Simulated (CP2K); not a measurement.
# Energy of Be along an even scaling of the cell

System: Be (2 atoms in the cell).
Method: Kohn-Sham DFT of a periodic cell, PBE, GTH-PBE with UZH-TZVP basis, no spin polarisation (CP2K 2026.2).

The 6 runs differ only in the geometry, by an even scaling of the cell at fixed fractional positions. The structure derives from an entry of the Crystallography Open Database.

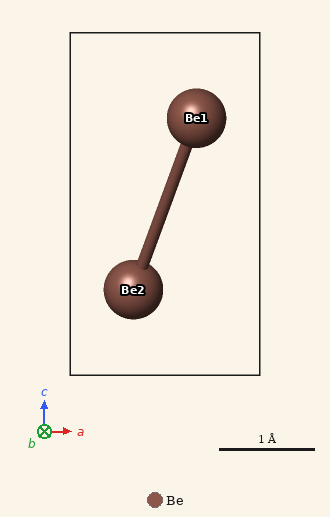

Figure 1. The structure of run 4 (ball-and-stick view of the cell of the calculation, along the b axis; atoms are numbered from 1 in the order of the input). An atom can appear more than once, as a periodic image.

**Input of run 4**
```
&GLOBAL
  PROJECT be_eos
  RUN_TYPE ENERGY_FORCE
  PRINT_LEVEL LOW
&END GLOBAL
&FORCE_EVAL
  METHOD QS
  STRESS_TENSOR ANALYTICAL
  &DFT
    BASIS_SET_FILE_NAME BASIS_MOLOPT_UZH
    POTENTIAL_FILE_NAME POTENTIAL_UZH
    WFN_RESTART_FILE_NAME previous-RESTART.kp
    &MGRID
      CUTOFF 850
      REL_CUTOFF 60
      NGRIDS 4
    &END MGRID
    &QS
      METHOD GPW
      EPS_DEFAULT 1.0E-9
    &END QS
    &KPOINTS
      SCHEME MONKHORST-PACK 13 13 8
      GAMMA_CENTERED T
      SYMMETRY T
      SYMMETRY_BACKEND SPGLIB
    &END KPOINTS
    &SCF
      SCF_GUESS RESTART
      EPS_SCF 1.0E-6
      MAX_SCF 100
      ADDED_MOS 10
      CHOLESKY OFF
      EPS_EIGVAL 1.0E-7
      &DIAGONALIZATION ON
        ALGORITHM STANDARD
      &END DIAGONALIZATION
      &MIXING ON
        METHOD BROYDEN_MIXING
        ALPHA 0.4
        BETA 1.5
        NBUFFER 8
      &END MIXING
      &SMEAR ON
        METHOD FERMI_DIRAC
        ELECTRONIC_TEMPERATURE 580.23
      &END SMEAR
    &END SCF
    &XC
      &XC_FUNCTIONAL
        &GGA_X_PBE
        &END GGA_X_PBE
        &GGA_C_PBE
        &END GGA_C_PBE
      &END XC_FUNCTIONAL
    &END XC
    &PRINT
      &KPOINTS ON
      &END KPOINTS
      &MULLIKEN ON
      &END MULLIKEN
      &MO ON
        ENERGIES T
        OCCUPATION_NUMBERS T
        &EACH
          QS_SCF 0
        &END EACH
        ADD_LAST NUMERIC
      &END MO
    &END PRINT
  &END DFT
  &SUBSYS
    &CELL
      ABC 2.3004348782 2.3004348782 3.6079371156
      ALPHA_BETA_GAMMA 90.0000000000 90.0000000000 119.9999999997
      PERIODIC XYZ
    &END CELL
    &COORD
      SCALED
      Be  0.6666666667 0.3333333333 0.7500000000
      Be  0.3333333333 0.6666666667 0.2500000000
    &END COORD
    &KIND Be
      BASIS_SET TZVP-MOLOPT-PBE-GTH-q4
      POTENTIAL GTH-PBE-q4
    &END KIND
    &PRINT
      &ATOMIC_COORDINATES ON
      &END ATOMIC_COORDINATES
      &CELL ON
      &END CELL
      &SYMMETRY ON
      &END SYMMETRY
    &END PRINT
  &END SUBSYS
  &PRINT
    &FORCES ON
    &END FORCES
    &STRESS_TENSOR ON
    &END STRESS_TENSOR
  &END PRINT
&END FORCE_EVAL
```

Command:
```bash
OMP_NUM_THREADS=1 cp2k.psmp -i be_eos.inp -o be_eos.out
```

Lattice vectors (Å) and fractional positions of run 4:
```
   2.300435    0.000000    0.000000
  -1.150217    1.992235    0.000000
   0.000000    0.000000    3.607937
Be  0.666667  0.333333  0.750000
Be  0.333333  0.666667  0.250000
```

Run 2 has the same physical settings and fractional positions; its lattice vectors (Å) are:
```
   2.254414    0.000000    0.000000
  -1.127207    1.952380    0.000000
   0.000000    0.000000    3.535759
```

**Results, with one run withheld**

```tsv
run	volume per atom (Å³)	free energy per atom, from the lowest run given (meV)	pressure (GPa)
1	7.619	6.06	5.87
2	7.781	?	?
3	7.943	0.00	0.29
4	8.268	4.29	−4.39
5	8.430	9.80	−6.44
6	8.592	17.31	−8.32
```

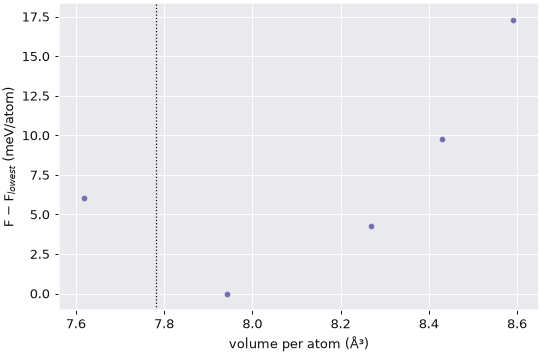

Figure 2. Free energy per atom of the runs given; the dotted line marks run 2.

Estimate the energy of run 2 from the others.

A cubic polynomial in V^(−2/3) (the Birch–Murnaghan form), fitted to the 5 runs given, misses them by under 0.01 meV per atom. With x = V^(−2/3) − 0.24677 Å⁻², it reads F = 1.7733 − 894.72 x + 1.1248e+05 x² − 1.9286e+05 x³ (meV per atom). At run 2 it gives 1.63 meV per atom, and the run itself gives 1.62. The slope of the fit gives a pressure −dF/dV of 2.96 GPa there, and the run prints 2.95 GPa. The fit has its minimum at 7.962 Å³ per atom, where V d²F/dV² gives 124 GPa. Cell shape and fractional positions are held, so this is the stiffness under even scaling; the relaxed bulk modulus wasn't computed.

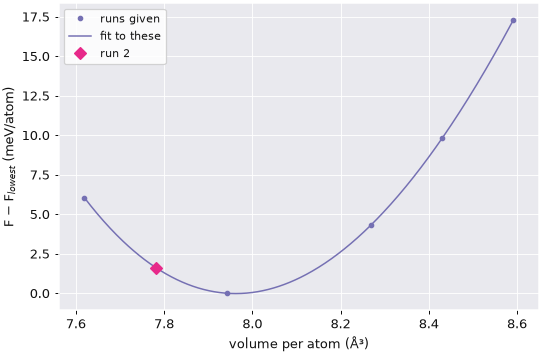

Figure 3. The fit and the withheld run.

**Some lines of the output (run 2)**
```
[...]
  Total energy:                                               -29.32261354456984
  Total energy (extrapolated to T->0):                        -29.32259142375306
 MO| E(Fermi):            0.286133 a.u.          7.786081 eV
 MO| Band gap:            0.195052 a.u.          5.307630 eV
 MO| Band gap:            0.220181 a.u.          5.991433 eV
 MO| Band gap:            0.256772 a.u.          6.987129 eV
 MO| Band gap:            0.276376 a.u.          7.520568 eV
 MO| Band gap:            0.200336 a.u.          5.451420 eV
 MO| Band gap:            0.170106 a.u.          4.628817 eV
 MO| Band gap:            0.172104 a.u.          4.683181 eV
 MO| Band gap:            0.208538 a.u.          5.674607 eV
 MO| Band gap:            0.245539 a.u.          6.681468 eV
 MO| Band gap:            0.208320 a.u.          5.668684 eV
 MO| Band gap:            0.171590 a.u.          4.669211 eV
```

Timing: 6 timed runs behind this (PBE single point; inputs of 2 atoms) took 17 to 18 s of wall time each (median 18 s), on one thread of Arm Neoverse V2. The hosts were shared, so the times are rough.
